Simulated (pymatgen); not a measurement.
# SiO₂: X-ray and neutron lines compared

SiO₂, orthorhombic, space group Pbcn (No. 60), with a = 4.097 Å, b = 5.046 Å and c = 4.495 Å. The two patterns below are simulations from the same structure, for Cu Kα radiation (1.5418 Å) and neutrons of 1.5402 Å (without magnetic scattering). The axis Q = 4π sin θ/λ doesn’t depend on the wavelength, so lines of the same planes stand at the same place.

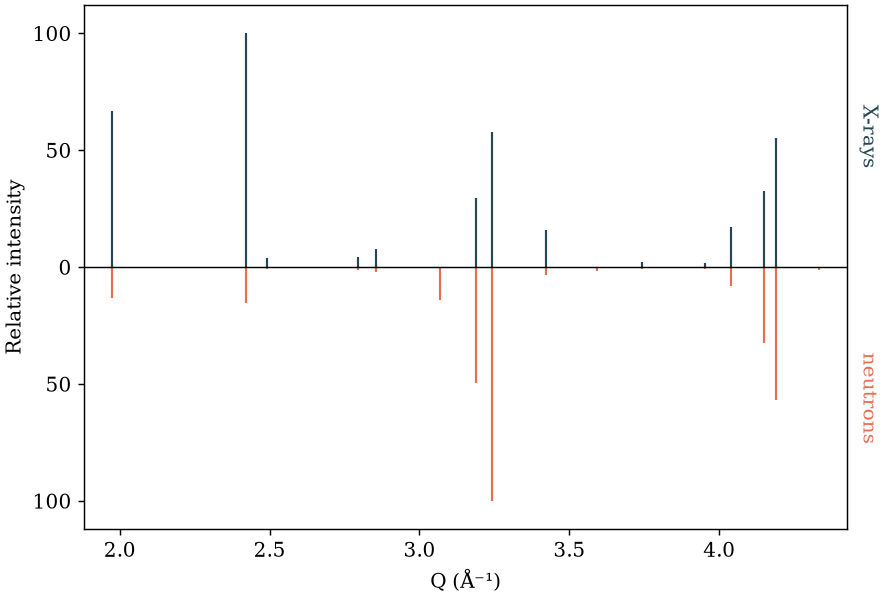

In the range that both cover, (111) (d = 2.596 Å) is the strongest line with X-rays and (121) (d = 1.938 Å) with neutrons. (121) goes from 58 % with X-rays to 100 % with neutrons. (111) goes from 100 % with X-rays to 15 % with neutrons. X-rays scatter from electrons, so Si with 14 of them outweighs O with 8, and the atoms' scattering falls off towards high Q. Neutrons scatter from nuclei, without such a fall-off, and with scattering lengths that have nothing to do with the number of electrons: 4.1 fm for Si and 5.8 fm for O. Both patterns are scaled to their strongest line in the range shown; lines under about 2 % are missing. This is not the usual form of SiO₂, which has the space group P3₁21.

Measured cost of the runs behind these results (pymatgen, SiO2), all on 1 thread of Arm Neoverse N1, shared host:

| run | wall time |
| --- | --- |
| X-ray powder pattern | 2.1 s |
| neutron powder pattern | 2.2 s |
